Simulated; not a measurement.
## Single-point calculation of YNiC2

YNiC2 (Amm2, 4 atoms in the cell), computed with DFT PBEsol, scalar-relativistic, plane waves, PAW, spin-polarised.

The structure derives from a Materials Project entry. Figures and captions count atoms from 1; the log counts them from 0 in places.

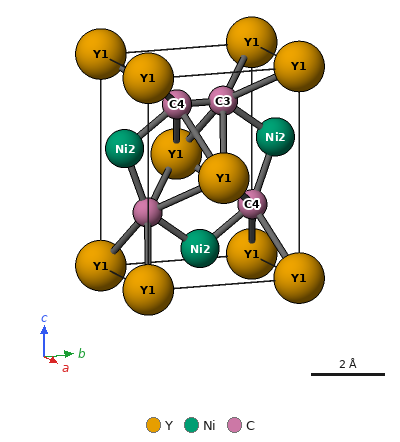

Fig. 1: The structure as given in the input (ball-and-stick view of the cell 2 times as large as that of the calculation, set on its symmetry axes, seen slightly off an axis; atoms are numbered from 1 in the order of the input). An atom can appear more than once, as a periodic image. Near neighbours in the periodic cell (some may lie outside the picture): Y has 8 C at 2.64 to 2.67 Å; Ni has 4 C at 1.93 to 1.98 Å; C has 1 C at 1.37 Å, 2 Ni at 1.93 to 1.98 Å and 4 Y at 2.64 to 2.67 Å.

Input:
```yaml
crystal:
  lattice:
    - [3.61051776, 0.0, 0.0]
    - [0.0, 2.24279581, 2.99123466]
    - [0.0, -2.24279581, 2.99123466]
  atoms:
    - { symbol: "Y", position: [0.0, 0.00313647, 0.00313647] }
    - { symbol: Ni, position: [0.5, 0.61343209, 0.61343209], spin: 2.0 }
    - { symbol: C, position: [0.5, 0.45584038, 0.15059106] }
    - { symbol: C, position: [0.5, 0.15059106, 0.45584038] }
basis:
  ecutwfc: 420
kpoints:
  mp_grid: { grid: [6, 6, 6] }
hamiltonian:
  xc: pbesol
scf:
  occupations: { method: gaussian, width: 0.1 }
  lower_state_search: "off"
output:
  forces: true
  stress: true
  eigenvalues: true
  populations: true
magnetization:
  spin_polarized: true
```

Launched with:
```bash
dft run input.yaml --threads 1 --pin off --max-ram 2560MiB --backend cpu --events-out ev --progress --plain --runs-dir out
```

The program's output:
```
Engine: dft, x86_64-unknown-linux-gnu
Pseudopotentials: kind: paw
Pseudopotential: Y, paw, valence charge 11, recommended cutoff 420 eV (normal), Y.paw
Pseudopotential: Ni, paw, valence charge 18, recommended cutoff 420 eV (normal), Ni.paw
Pseudopotential: C, paw, valence charge 4, recommended cutoff 420 eV (normal), C.paw
Functional definition: PBEsol
  exchange = pbesol_x
  correlation = pbesol_c
Crystal: 4 atoms, lattice volume = 48.444 Å³
Basis set: ecut = 420 eV, 955 PW (Γ), exchange–correlation on 50×50×50 points (8 copies of the dense FFT grid, shifted against one another)
Bands: 24, of which v1, the nominal top of the filled ones, is band 19 counted from 1 (18 counted from 0)
Symmetry: 4 space group operations
Space group: Amm2 (ITA 38), of the structure as read, at distance tolerance 3.6e-5 Å
Magnetic group: BNS 38.187 (UNI 285), of the structure as read, at distance tolerance 3.6e-5 Å
k-points: 52 of 216 (time reversal used)
Non-local potential: Y, projectors of the file, l = 0: 3, l = 1: 2, l = 2: 2, l = 3: 1
Non-local potential: Ni, projectors of the file, l = 0: 3, l = 1: 2, l = 2: 3, l = 3: 1
Non-local potential: C, projectors of the file, l = 0: 2, l = 1: 2, l = 2: 1
PAW form: soft (Blöchl's): semilocal exchange-correlation on the pseudo side does not see the compensation charge
PAW frozen core: Y, regenerated for the run's functional, and the local potential with it (the file was generated under x = pbe(κ = 0.804, μ = 0.2195149727645171), c = pbe(β = 0.06672455060314922))
PAW frozen core: Ni, regenerated for the run's functional, and the local potential with it (the file was generated under x = pbe(κ = 0.804, μ = 0.2195149727645171), c = pbe(β = 0.06672455060314922))
PAW frozen core: C, regenerated for the run's functional, and the local potential with it (the file was generated under x = pbe(κ = 0.804, μ = 0.2195149727645171), c = pbe(β = 0.06672455060314922))
PAW one-centre angular grid: Y, 590 points (default); XC on 64 Gauss nodes
PAW one-centre angular grid: Ni, 590 points (default); XC on 64 Gauss nodes
PAW one-centre angular grid: C, 110 points (default); XC on 64 Gauss nodes
Initial density: superposition of atomic densities (chi_scale 0.1, normalization cell, long waves kept (reshape's long-wave potential 0.00 eV rms))
Starting moments: Σ|m| = 2 μB on 1 of 4 sites
Initial wavefunctions: pseudopotential atomic-orbital guess
Functional: x = pbesol(κ = 0.804, μ = 0.12345679012345678), c = pbesol(β = 0.046)
SCF iter   1: F=—  HF=-10094.993134 eV  |F-HF|=—  |Δ(HF+E_count)|=         —  Δρ=1.27e-1 (↑1.27e-1 ↓5.51e-2)  dr2=3.97e0  dr2_m=3.04e0  M=0.510 μB ∫|m|=0.892 μB  β_m=0.30  ethr=3.10e-3  ⟨swp⟩=4.9  Hψ=9107  notcnv=0
preconditioner: auto → Kerker (q_TF=auto, 2.608 Å⁻¹)  [metal: Δε(μ)=0.011 eV  Ē_g=12.406 eV  σ=0.100 eV  W_gap=0.06  n_scr=16 (ndim 8)  ℏωp=27.7 eV  f_vac=0.000  D(μ)=1.66/eV (n_scr^D=16)]
spin=Collinear: Kerker preconditioning applied to the charge; magnetization (m = ρ↑ − ρ↓) channel mixes plain (no charge-response kernel on spin).
SCF iter   2: F=—  HF=-10094.720543 eV  |F-HF|=—  |Δ(HF+E_count)|=   2.73e-1  Δρ=1.31e-1 (↑7.05e-2 ↓1.31e-1)  dr2=2.03e0  dr2_m=4.26e0  M=0.352 μB ∫|m|=0.651 μB  β_m=0.30  ethr=3.10e-3  ⟨swp⟩=2.4  Hψ=4977  notcnv=0  defer=116
SCF iter   3: F=—  HF=-10094.543807 eV  |F-HF|=—  |Δ(HF+E_count)|=   1.77e-1  Δρ=9.64e-2 (↑9.64e-2 ↓8.95e-2)  dr2=5.18e-1  dr2_m=3.70e0  M=0.408 μB ∫|m|=0.783 μB  β_m=0.30  ethr=3.10e-3  ⟨swp⟩=2.0  Hψ=4214  notcnv=0  defer=116
SCF iter   4: F=—  HF=-10094.666989 eV  |F-HF|=—  |Δ(HF+E_count)|=   1.23e-1  Δρ=7.88e-2 (↑7.00e-2 ↓7.88e-2)  dr2=1.09e-1  dr2_m=2.45e0  M=0.311 μB ∫|m|=0.618 μB  β_m=0.30  ethr=1.40e-3  ⟨swp⟩=2.0  Hψ=3948  notcnv=0  defer=119
Mixer restart at iter 4: flushing history
spin-set hold released at iteration 4 (the charge has settled, or the pull on large starting moments outlasts its swing): the magnetisation degrees of freedom join the quasi-Newton model from the next iteration; the mixer history was flushed
SCF iter   5: F=—  HF=-10094.804307 eV  |F-HF|=—  |Δ(HF+E_count)|=   1.37e-1  Δρ=5.81e-2 (↑5.78e-2 ↓5.81e-2)  dr2=3.77e-2  dr2_m=1.49e0  M=0.269 μB ∫|m|=0.523 μB  β_m=0.64  ethr=2.96e-4  ⟨swp⟩=1.5  Hψ=3503  notcnv=0  defer=120
SCF iter   6: F=—  HF=-10095.159599 eV  |F-HF|=—  |Δ(HF+E_count)|=   3.55e-1  Δρ=3.87e-2 (↑2.01e-2 ↓3.87e-2)  dr2=1.14e0  dr2_m=3.91e-2  M=0.045 μB ∫|m|=0.116 μB  β_m=0.45  ethr=1.02e-4  ⟨swp⟩=2.6  Hψ=5247  notcnv=0  defer=120
SCF iter   7: F=—  HF=-10095.031834 eV  |F-HF|=—  |Δ(HF+E_count)|=   1.28e-1  Δρ=9.43e-3 (↑9.43e-3 ↓1.78e-3)  dr2=3.27e-2  dr2_m=8.97e-3  M=0.024 μB ∫|m|=0.090 μB  β_m=0.72  ethr=1.02e-4  ⟨swp⟩=2.5  Hψ=5557  notcnv=0  defer=111
SCF iter   8: F=—  HF=-10095.035010 eV  |F-HF|=—  |Δ(HF+E_count)|=   3.18e-3  Δρ=4.65e-3 (↑4.65e-3 ↓2.52e-3)  dr2=1.60e-2  dr2_m=8.54e-4  M=0.007 μB ∫|m|=0.035 μB  β_m=0.86  ethr=8.83e-5  ⟨swp⟩=1.5  Hψ=2960  notcnv=0  defer=111
SCF iter   9: F=—  HF=-10095.034342 eV  |F-HF|=—  |Δ(HF+E_count)|=   6.68e-4  Δρ=6.68e-4 (↑4.38e-4 ↓6.68e-4)  dr2=4.09e-4  dr2_m=2.05e-5  M=0.001 μB ∫|m|=0.006 μB  β_m=0.93  ethr=4.34e-5  ⟨swp⟩=1.6  Hψ=2755  notcnv=0  defer=112
SCF iter  10: F=—  HF=-10095.034385 eV  |F-HF|=—  |Δ(HF+E_count)|=   4.36e-5  Δρ=6.10e-4 (↑4.80e-4 ↓6.10e-4)  dr2=4.17e-4  dr2_m=2.61e-6  M=0.000 μB ∫|m|=0.002 μB  β_m=0.93  ethr=1.10e-6  ⟨swp⟩=1.9  Hψ=2679  notcnv=0  defer=112
SCF iter  11: F=—  HF=-10095.034345 eV  |F-HF|=—  |Δ(HF+E_count)|=   4.02e-5  Δρ=7.31e-5 (↑7.31e-5 ↓6.32e-5)  dr2=7.42e-6  dr2_m=2.44e-8  M=-0.000 μB ∫|m|=0.000 μB  β_m=0.97  ethr=1.10e-6  ⟨swp⟩=2.0  Hψ=2699  notcnv=0  defer=112
SCF iter  12: F=—  HF=-10095.034362 eV  |F-HF|=—  |Δ(HF+E_count)|=   1.66e-5  Δρ=2.54e-5 (↑1.44e-5 ↓2.54e-5)  dr2=6.58e-7  dr2_m=2.56e-8  M=-0.000 μB ∫|m|=0.000 μB  β_m=0.98  ethr=2.00e-8  ⟨swp⟩=2.0  Hψ=2825  notcnv=0  defer=112
SCF iter  13: F=—  HF=-10095.034362 eV  |F-HF|=—  |Δ(HF+E_count)|=   1.00e-7  Δρ=1.14e-5 (↑1.14e-5 ↓6.15e-6)  dr2=1.29e-7  dr2_m=4.09e-9  M=-0.000 μB ∫|m|=0.000 μB  β_m=0.99  ethr=1.78e-9  ⟨swp⟩=2.0  Hψ=3685  notcnv=0  defer=112
iter 14 did not close the SCF: its close was put off for a magnetic moment that had not settled (scf_convergence_deferred on its scf_iter line)
SCF iter  14: F=-10095.034362 eV  HF=-10095.034362 eV  |F-HF|=2.41e-9  |Δ(HF+E_count)|=   1.04e-8  Δρ=1.95e-6 (↑1.95e-6 ↓7.51e-7)  dr2=3.63e-9  dr2_m=2.67e-10  M=-0.000 μB ∫|m|=0.000 μB  β_m=1.00  ethr=2.70e-10  ⟨swp⟩=8.5  Hψ=8651  notcnv=0
SCF iter  15: F=-10095.034362 eV  HF=-10095.034362 eV  |F-HF|=1.02e-10  |Δ(HF+E_count)|=  3.82e-10  Δρ=2.66e-7 (↑2.66e-7 ↓2.20e-7)  dr2=1.72e-10  dr2_m=1.44e-12  M=0.000 μB ∫|m|=0.000 μB  ethr=9.80e-12  ⟨swp⟩=1.3  Hψ=5772  notcnv=0
WARN: the starting moments were not kept: the SCF closed with an absolute magnetisation of 1.8e-6 μB, where they sum to 2 μB in size (1 site). That is at most 0.1 of that sum. Measured as dr2_m measures the in/out step, that magnetisation stands 4.5e-13 eV from none, at or under the dr2_threshold of 1.0e-7 eV: it is no larger than a step whose dr2_m would equal this threshold. The system may hold no moment; this SCF shows only that its start led to no more than that. To try another start: raise the starting moments (crystal.atoms[].spin, magnetization.per_species, magnetization.initial_magnetization, or on a non-collinear deck that types none of these the spinor_matrix: blocks that start its atoms; where the total moment is fixed, keep their sum and leave initial_magnetization as it is; typed ones take the place of any that the run laid by itself, positive ones on a crystal's lanthanoids without a Hubbard term where scf.initial_density.shell_occupations: [] is typed) or, if the notice of its spin-set hold's release reads "site moments contracting" or "site moments show no strong build", lengthen the hold (scf.mixing.spin_hold: { on: { confirm: 4 } }). Each may lead to a state that holds a moment. A second SCF, from the converged charge density, with the starting moments and any scf.initial_density.shell_occupations laid on it anew, would have followed, and was not run: the deck does not ask for one (magnetization.retry_lost_moments is false, the default). To let it run, set magnetization.retry_lost_moments: true and run the deck again, where that key's refused combinations let it; where memory then withholds it, that run's warning says so.
SCF 1 converged in 15 iterations: F = -10095.034362 eV  dr2 = 1.72e-10
  greatest PAW one-centre occupation: 1.001 electrons in one spin orbital (limit 2), on the Ni atom at site 1 (counted from 0), in its partial waves of l = 1
```

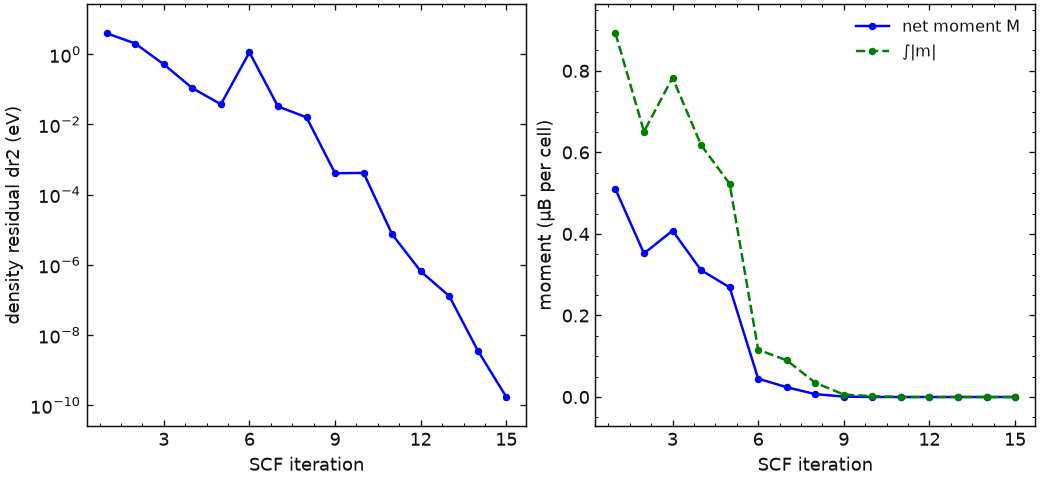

Fig. 2: Convergence of the self-consistent field: density residual dr2 and magnetic moment against the SCF iteration. The residual comes down, with one marked jump up, by a factor of about 30, at step 6. The net moment goes from 0.5 to 0.0 μB per cell, and ∫|m| falls to zero.

```
SCF converged after 15 iterations
Magnetization: 0.0000 μB (18.5000 up, 18.5000 down)
Absolute magnetization: 0.0000 μB (∫|ρ↑−ρ↓|, with the PAW one-centre terms)
Spin contamination: 0.0000 ħ² per cell (⟨S²⟩ above its minimum at these occupations)
Per-site moments (μB) at R_I (Å): [(2.677695772753724e-7, 1.0875028484434182), (-1.9136271492179712e-7, 0.7952816982333033), (-8.494013355736204e-8, 0.564804814118613), (-8.494013339987263e-8, 0.564804814118613)]
Free energy (F): -10095.034362 eV
Harris-Foulkes:  -10095.034362 eV  (|F-HF|=1.02e-10)
Internal energy: -10095.025964 eV  (E = F + TS)
E sigma→0 (E₀):  -10095.030163 eV
Entropy (-TS):   -0.008398 eV (-2.099 meV/atom)
Fermi energy:    13.853695 eV
--- Per-component energies (eV) ---
  E_band       = -408.749604
  E_kinetic    = 767.285018
  E_local      = -5242.971576  (includes V_loc(G=0)·N_el)
  E_nonlocal   = 738.451724
  E_hartree    = 2172.004060
  E_xc         = -353.932310
  E_vxc        = -429.295657  (∫ρ·V_xc dr)
  E_paw        = -4555.876205  (= ΣΔE_a)
  E_vpaw       = -586.227009  (= ΣTr[D̂ρ^β])
  E_aug_tail   = 0.000504  (compensation charges beyond the density's cutoff)
  E_ewald      = -3620.375441
  E_core_change = 0.388263  (= ΣΔE_core)
  E_smearing   = -0.008398  (= −TS)
  E_closure    = 0.000000  (closes the sum)
  Σ components = -10095.034362   (vs F -10095.034362, Δ=0.00e0)
--- Forces (eV/Å), atoms counted from 1 ---
  atom   1  Y      0.00000000     0.00000000     0.00258377
  atom   2  Ni     0.00000000     0.00000000     0.05508876
  atom   3  C      0.00000000     0.13209125    -0.02883655
  atom   4  C      0.00000000    -0.13209125    -0.02883655
  max |Σ_I F_I| component: 5.64e-7 eV/Å
--- Stress (GPa, compression-positive) ---
       -4.093361       0.000000       0.000000
        0.000000      -2.475648       0.000000
        0.000000       0.000000      -4.230423
  P = ⅓ Tr σ = -3.5998 GPa (-35.998 kbar)
--- Band table (eV; the first three rows and the last of 104) ---
  k-point 0 ↑: bands = ["-89.8614", "-50.5922", "-50.5446", "-50.0860", "-28.5665", "-8.6304", "-8.5504", "-8.5171", "-2.0267", "5.4752", "7.0338", "8.5147", "9.7940", "10.3217", "11.1716", "11.5063", "11.7953", "12.6313", "14.2587", "14.2894", "15.7321", "17.3990", "17.5347", "17.5682"]
  k-point 1 ↑: bands = ["-89.8614", "-50.5923", "-50.5447", "-50.0859", "-28.5623", "-8.6218", "-8.6214", "-8.5300", "-1.8684", "5.1393", "7.2110", "8.8043", "9.5484", "10.4738", "11.2077", "11.2384", "11.5156", "12.3836", "14.1460", "15.0390", "15.6671", "17.3364", "17.4363", "17.8525"]
  k-point 2 ↑: bands = ["-89.8614", "-50.5924", "-50.5449", "-50.0859", "-28.5539", "-8.7828", "-8.6044", "-8.5290", "-1.5388", "4.5786", "7.6113", "9.1156", "9.1213", "10.3028", "10.7925", "11.2713", "11.6529", "12.2221", "14.0651", "15.3717", "15.9507", "17.3414", "17.7359", "18.2715"]
  k-point 51 ↓: bands = ["-89.8613", "-50.5925", "-50.5452", "-50.0868", "-28.5119", "-8.9466", "-8.7539", "-8.6483", "-1.2868", "5.5953", "6.4204", "8.1259", "8.6413", "10.0788", "10.7072", "11.6074", "12.0755", "12.2544", "13.1606", "15.7576", "18.1902", "18.8108", "19.1764", "19.2473"]
--- Löwdin populations: 4 sites ---
  site symbol       q [e]    m [muB]
     0      Y     10.4518     0.0000
     1     Ni     17.2914    -0.0000
     2      C      4.5230    -0.0000
     3      C      4.5230    -0.0000
  spilling = 0.005696 (of n_electrons = 37.000000)
```

File populations.tsv:
```
# site	symbol	l	j	q_up	q_dn
# orbitals = lowdin
# n_electrons = 37.000000
# spilling = 0.005696
0	Y	0_4S	-	0.982184	0.982184
0	Y	0_5S	-	0.215913	0.215912
0	Y	1_4P	-	2.990008	2.990008
0	Y	2_4D	-	1.037780	1.037779
1	Ni	0_3S	-	0.993226	0.993226
1	Ni	0_4S	-	0.265503	0.265503
1	Ni	1_3P	-	2.997066	2.997066
1	Ni	2_3D	-	4.389899	4.389899
2	C	0_2S	-	0.591036	0.591036
2	C	1_2P	-	1.670487	1.670487
3	C	0_2S	-	0.591036	0.591036
3	C	1_2P	-	1.670487	1.670487
```

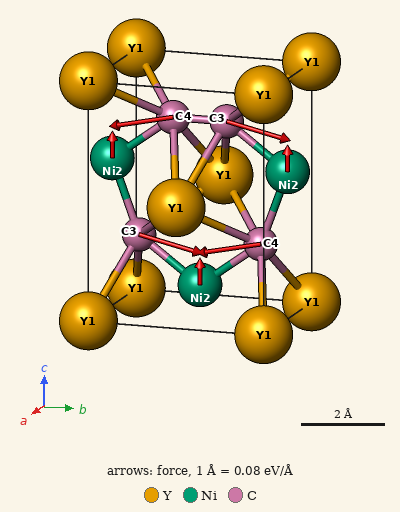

Fig. 3: Forces on the atoms as red arrows (ball-and-stick view of the cell 2 times as large as that of the calculation, set on its symmetry axes, seen slightly off an axis; atoms are numbered from 1 in the order of the input); the smallest are left out. The largest act on C3, C4 (0.14 eV/Å); Ni2 (0.06 eV/Å). The geometry is not a stationary point of this energy.

Key numbers:

- outcome: converged
- space group (tolerance 0.01 Å): Amm2 (38)
- electrons treated: 37
- free energy: −10095.0344 eV
- Fermi energy: 13.854 eV
- gap on the k-point mesh: none (metallic)
- net moment of the cell: 0.00 μB
- integrated absolute moment: 0.00 μB
- pressure: −3.60 GPa
- largest force (length of the vector): 0.135 eV/Å
- hardware: 1 thread of Intel Xeon @ 2.50GHz (Skylake/Cascade Lake), 189 GiB of memory available, shared host
- wall time: 36 s
- peak memory: 0.45 GiB

Remarks:

Warnings of the run: some starting moments were not kept.
